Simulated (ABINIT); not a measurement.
## Ag (Silver): vibrational entropy S against temperature, fitted and tested on a withheld row

System: Ag (Silver), 1 Ag in the cell, space group Fm-3m. Cell as run: a = 2.868, b = 2.868, c = 2.868 Å, angles 60.0, 60.0, 60.0°, 1 atoms. From the study “Ag (Silver): phonons and their coupling to the electrons”.

Method: DFT PBEsol, scalar-relativistic, plane waves, PseudoDojo norm-conserving pseudopotentials (ABINIT 10.8.3). Settings shared by all rows: cutoff 37 Ha, 12×12×12 k-mesh, nonlocal form Legendre, Gaussian occupations, smearing width 0.01 Ha, 4×4×4 q-mesh, DOS mesh 19×19×19. These meshes don't fix the electron-phonon coupling of Ag (Silver): λ on the q mesh runs from 0.082 to 0.13 with the way of summing, weak coupling throughout. The base run prints -2.0 GPa, mostly the error of a finite basis; the relaxation, with a smoothed and higher cutoff, had brought the cell to rest. An error of this size shows a cutoff that is short for these files. These are harmonic frequencies at zero temperature: anharmonic shifts and linewidths and thermal expansion are left out.

Harmonic thermodynamic functions per atom, summed over the density of states scaled to three modes an atom; melting is ignored.

Computed values, one withheld:

```
temperature (K)  vibrational entropy S (J/mol-atom/K)
              0                                  0.00
             50                                  5.65
            100                                 16.70
            200                                 31.92
            300                                     ?
            400                                 48.64
            500                                 54.14
            600                                 58.65
            700                                 62.48
            800                                 65.79
            900                                 68.72
           1000                                 71.34
```

**Question.** Choose a law, fit it, and give the withheld vibrational entropy S (temperature = 300 K).

**Law.** At high temperature the harmonic entropy is S = 3R [ln(T/θ₀) + 1] + b/T², with kθ₀ the geometric mean of ħω, so S − 3R ln T is a straight line in 1/T² (3R = 24.943 J/(mol K), T in K). Only rows from 300 K up are used. In symbols, S − 3R ln T = c0 + c1 (10⁴/T²), with vibrational entropy S in J/mol-atom/K.

**Fit.** Least squares on 7 rows: the means are 0.026951 for 10⁴/T² and -100.912 for S − 3R ln T; the sums about the means are Sxx = 0.00210642 and Sxy = 0.00619547. So c1 = Sxy/Sxx = 2.9412 and c0 = -100.912 − c1 × 0.026951 = -100.991.

| temperature (K) | 10⁴/T² | S − 3R ln T | computed | fit | computed − fit |
| --- | --- | --- | --- | --- | --- |
| 400 | 0.0625 | -100.8075 | 48.64 | 48.640 | 0.000 |
| 500 | 0.04 | -100.8735 | 54.14 | 54.140 | 0.000 |
| 600 | 0.027778 | -100.9112 | 58.65 | 58.652 | -0.002 |
| 700 | 0.020408 | -100.9262 | 62.48 | 62.475 | 0.005 |
| 800 | 0.015625 | -100.9469 | 65.79 | 65.792 | -0.002 |
| 900 | 0.012346 | -100.9549 | 68.72 | 68.720 | 0.000 |
| 1000 | 0.01 | -100.9629 | 71.34 | 71.341 | -0.001 |

The intercept is 3R (1 − ln θ₀), so θ₀ = exp(1 − c0/3R) = 156 K, or 108 cm⁻¹.

**Prediction.** At temperature = 300 K, 10⁴/T² = 0.11111, the fit gives S − 3R ln T = -100.6642, so the law predicts 41.608 J/mol-atom/K. The computed value is 41.62 J/mol-atom/K, 0.012 above the prediction (under 0.1 % of it). The row lies beyond the fitted rows, so this is an extrapolation.

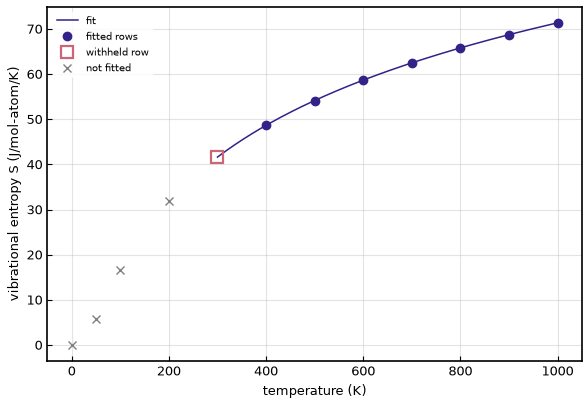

The rows, the fitted law and the withheld row.

Wall times in the study that this comes from, which may hold more runs than are used here (ABINIT, PBEsol, Ag, 1 atom, k-mesh 12×12×12, cutoff 37 Ha), on shared hosts:

| run | q-mesh | hardware | wall time |
| --- | --- | --- | --- |
| single point | – | 8 MPI ranks of AMD EPYC 7B13 (Zen 3) | 6.9 s |
| phonons by linear response | 4×4×4 | 8 MPI ranks of AMD EPYC 7B13 (Zen 3) | 21 min |
| phonon density of states | 4×4×4 | 1 thread of AMD EPYC 7B13 (Zen 3) | 0.79 s |

Each time is that of one step. Some steps read the files of earlier runs, which need not all be listed here.

[Host names and launcher messages were left out of these logs when they were recorded.]

[Logs are printed without paths, hosts, clocks, repeated set-up lines and the standing remarks that a program may print on its own settings, such as how far it seeks lower states.]

[Hosts, paths, dates, database ids (printed as entryN), source tags and the programs' standing remarks are cut or masked in the printed files.]
